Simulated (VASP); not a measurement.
# LaS: the relaxed cell at several levels, part 3 of 3

Which functional gives the lattice of LaS as experiment finds it, and is a dearer one worth its cost? The start is a cell from a database of measured crystal structures.

VASP 6.6.1, plane waves and PAW; the level of theory is named at each step.

Still holding for the runs below: This run has no spin polarisation. Its electron count is odd, so without a moment it is a metal by construction. The k-mesh is coarse for a metal.

So far. Step 4 (Relaxation with PBE): It ends at 25.41 Å³/atom, +1.3 % from the start, with 0.00 GPa left. The conventional cell has a = 5.880 Å. Step 5 (Relaxation with r2SCAN): It ends at 25.47 Å³/atom, +1.6 % from the start, with -0.02 GPa left. The conventional cell has a = 5.885 Å.

**6. Relaxation with PBEsol + D3(BJ)**

This step: PBEsol with D3(BJ); plane waves and PAW (La, S) (VASP 6.6.1).

A dispersion term adds the long-range attraction that semilocal functionals lack. D3 with Becke-Johnson damping keeps a finite attraction at short range.

Contents of INCAR:

```
SYSTEM = LaS
PREC = Accurate
ENCUT = 520
EDIFF = 1E-06
NELM = 100
ISMEAR = -1
SIGMA = 0.05
LREAL = .FALSE.
ALGO = Normal
GGA = PS
IVDW = 12
NBANDS = 14
LASPH = .TRUE.
LORBIT = 11
LWAVE = .FALSE.
LCHARG = .FALSE.
KPAR = 2
IBRION = 2
NSW = 60
ISIF = 3
EDIFFG = -0.01
```

Contents of POSCAR:

```
LaS
1.0
    0.0000000000      2.9270000000      2.9270000000
    2.9270000000      0.0000000000      2.9270000000
    2.9270000000      2.9270000000      0.0000000000
La S
1 1
Direct
    0.0000000000      0.0000000000      0.0000000000
    0.5000000000      0.5000000000      0.5000000000
```

Contents of KPOINTS:

```
Automatic mesh
0
Gamma
7 7 7
0 0 0
```

The projector-augmented-wave data sets are La and S (PBE family, release 64).

Command:

```sh
$ mpirun -np 2 vasp_std
```

The log of the run:

```text
[banner, memory and clock lines left out]
running    2 mpi-ranks, on    1 nodes
[...]
[... a notice as in an earlier step ...]

 LDA part: xc-table for (Slater+PW92), standard interpolation
 POSCAR, INCAR and KPOINTS ok, starting setup
[...]
entering main loop
       N       E                     dE             d eps       ncg     rms          rms(c)
[... 15 cycles as in an earlier step ...]
   1 F= -.15046862E+02 E0= -.15040357E+02  d E =-.150469E+02
[...]
N       E                     dE             d eps       ncg     rms          rms(c)
DAV:   1    -0.151464200552E+02   -0.96167E+00   -0.34548E+01   728   0.594E+01    0.747E+00
DAV:   2    -0.143143170005E+02    0.83210E+00   -0.21720E+00   856   0.225E+01    0.266E+00
DAV:   3    -0.140633153173E+02    0.25100E+00   -0.10903E+00   968   0.100E+01    0.158E+00
DAV:   4    -0.140701515739E+02   -0.68363E-02   -0.74659E-02   904   0.314E+00    0.571E-01
[...]
DAV:  10    -0.140713136417E+02   -0.12831E-04   -0.10031E-04   772   0.817E-02    0.173E-02
DAV:  11    -0.140713145775E+02   -0.93582E-06   -0.10398E-05   910   0.316E-02    0.117E-02
DAV:  12    -0.140713145784E+02   -0.86720E-09   -0.36680E-07   464   0.584E-03
   2 F= -.15044329E+02 E0= -.15038560E+02  d E =0.253315E-02
 trial-energy change:    0.002533  1 .order    0.011465   -0.178678    0.201608
 step:   0.5051(harm=  0.4699)  dis= 0.00000  next Energy=   -15.093136 (dE=-0.463E-01)
[...]
N       E                     dE             d eps       ncg     rms          rms(c)
DAV:   1    -0.144523546861E+02   -0.38104E+00   -0.82559E+00   716   0.270E+01    0.332E+00
DAV:   2    -0.142249179075E+02    0.22744E+00   -0.11361E+00   978   0.133E+01    0.119E+00
DAV:   3    -0.141780660775E+02    0.46852E-01   -0.15893E-01   940   0.316E+00    0.326E-01
DAV:   4    -0.141775163697E+02    0.54971E-03   -0.97402E-03   910   0.647E-01    0.324E-01
[...]
DAV:   9    -0.141779293323E+02    0.38825E-06   -0.29277E-05   978   0.326E-02    0.872E-03
DAV:  10    -0.141779300813E+02   -0.74902E-06   -0.18434E-05   838   0.297E-02    0.658E-03
DAV:  11    -0.141779304611E+02   -0.37974E-06   -0.13483E-06   516   0.120E-02
   3 F= -.15093959E+02 E0= -.15087811E+02  d E =-.470969E-01
[...]
reached required accuracy - stopping structural energy minimisation
```

Elapsed: 16 s, on 2 MPI ranks of Intel Xeon 6975P-C (Granite Rapids), shared host; peak memory 0.39 GiB.

Parts of OUTCAR (step 6):

```text
 Edisp (eV)   -0.97301

 Edisp (eV)   -0.91603

  Total      -0.01777    -0.01777    -0.01777     0.00000     0.00000     0.00000
  in kB      -0.60159    -0.60159    -0.60159     0.00000     0.00000     0.00000
  external pressure =       -0.60 kB  Pullay stress =        0.00 kB

 POSITION                                       TOTAL-FORCE (eV/Angst)
 -----------------------------------------------------------------------------------
      0.00000      0.00000      0.00000         0.000000     -0.000000      0.000000
      2.87097      2.87097      2.87097         0.000000      0.000000     -0.000000
 -----------------------------------------------------------------------------------
    total drift:                                0.000000     -0.000000     -0.000000

  FREE ENERGIE OF THE ION-ELECTRON SYSTEM (eV)
  ---------------------------------------------------
  free  energy   TOTEN  =       -15.0939588519 eV

  energy  without entropy=      -15.0816637680  energy(sigma->0) =      -15.08781131

[... 2 parts as in an earlier step ...]

[... 2 further parts left out ...]
[key lines of the parts left out:]
E-fermi :   9.4417
```

It ends at 23.66 Å³/atom, -5.6 % from the start, with -0.06 GPa left. The conventional cell has a = 5.742 Å. Against plain PBEsol, the dispersion term moves a by -1.1 %.

**7. The cells as a table**

This step: relaxed cells at several levels; plane waves and PAW (VASP 6.6.1).

Derived from the runs above.

Lengths are those of the conventional cell; cost is the wall time of each run, as given at its step, times its ranks, without the set-up around it. Results by level, by row:

```csv
level,volume (Å³/atom),change from the start (%),a (Å),cost (core minutes)
PBEsol,24.46,-2.5,5.805,0.507
LDA,24.06,-4.1,5.774,0.32
PBE,25.41,1.3,5.88,0.427
r2SCAN,25.47,1.6,5.885,1.23
PBEsol + D3(BJ),23.66,-5.6,5.742,0.547
```

**8. Outcome**

```
volume, PBEsol          : 24.46 Å³/atom
volume, LDA             : 24.06 Å³/atom
volume, PBE             : 25.41 Å³/atom
volume, r2SCAN          : 25.47 Å³/atom
volume, PBEsol + D3(BJ) : 23.66 Å³/atom
```

For LaS the levels give volumes between 23.66 Å³/atom (PBEsol + D3(BJ)) and 25.47 Å³/atom (r2SCAN), a spread of 7.7 %, while the cost of the finished runs spans a factor of 3.9. Within 1 % of experiment on every length: PBEsol, PBE and r2SCAN. The nearest, PBE, is among the cheap ones. Thermal and zero-point expansion, often some tenths of a per cent in length, bear on this order: with the measured lengths lowered by an assumed 0.4 % the nearest becomes PBEsol. The costs hold the number of ionic steps as well as the price of the functional. Adding D3(BJ) to PBEsol changes the volume by -3.2 % (a by -1.1 %). Within 0.02 Å all end in space group Fm-3m; the runs can't lower the symmetry of the start. The k-sampling is coarse for a metal, so the Fermi level, pressures and the shape of the cell carry errors. Each is a single relaxation on the plane waves of the start cell, so larger changes of volume carry a basis-set error that was not tested here.

Computed beside measured:

| quantity | measured | PBEsol | LDA | PBE | r2SCAN | PBEsol + D3(BJ) |
| --- | --- | --- | --- | --- | --- | --- |
| lattice constant a (Å) | 5.852 | 5.805 (-0.8 %) | 5.774 (-1.3 %) | 5.880 (+0.5 %) | 5.885 (+0.6 %) | 5.742 (-1.9 %) |

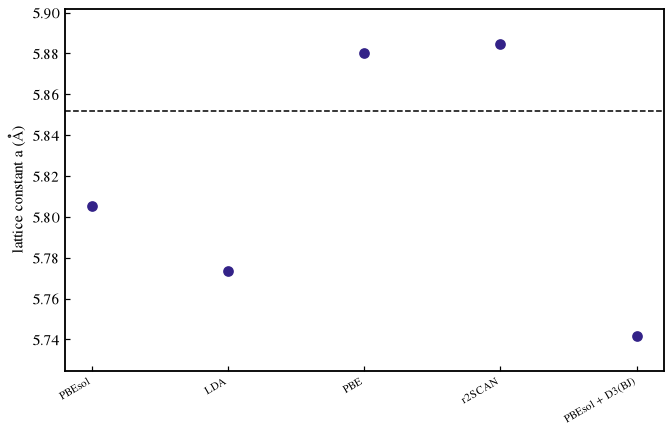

The lattice constant a by level; the dashed line is the measured value.

Measured values from arxiv:cond-mat/0701778 (2007).

How well it matches: For the lattice constant a, of the levels listed nearest comes PBE (+0.5 %, good agreement) and farthest PBEsol + D3(BJ) (-1.9 %, a clear miss). The grades are ours: good and fair within 0.7 and 1.5 % for the lattice constant a. Zero-point motion and thermal expansion are not in the computed lattice constants.

[Lines on the potential files, build, host, timing and source positions are cut from VASP's logs without a mark.]

[Logs are printed without paths, hosts, clocks, repeated set-up lines and the standing remarks that a program may print on its own settings, such as how far it seeks lower states.]

[Hosts, paths, dates, database ids (printed as entryN), source tags and the programs' standing remarks are cut or masked in the printed files.]

[A measured line is paired with the nearest computed mode of its activity, which favours agreement.]

[In band tables of VASP the shares of atoms and orbitals are scaled to a sum of 1 inside the atoms' spheres.]
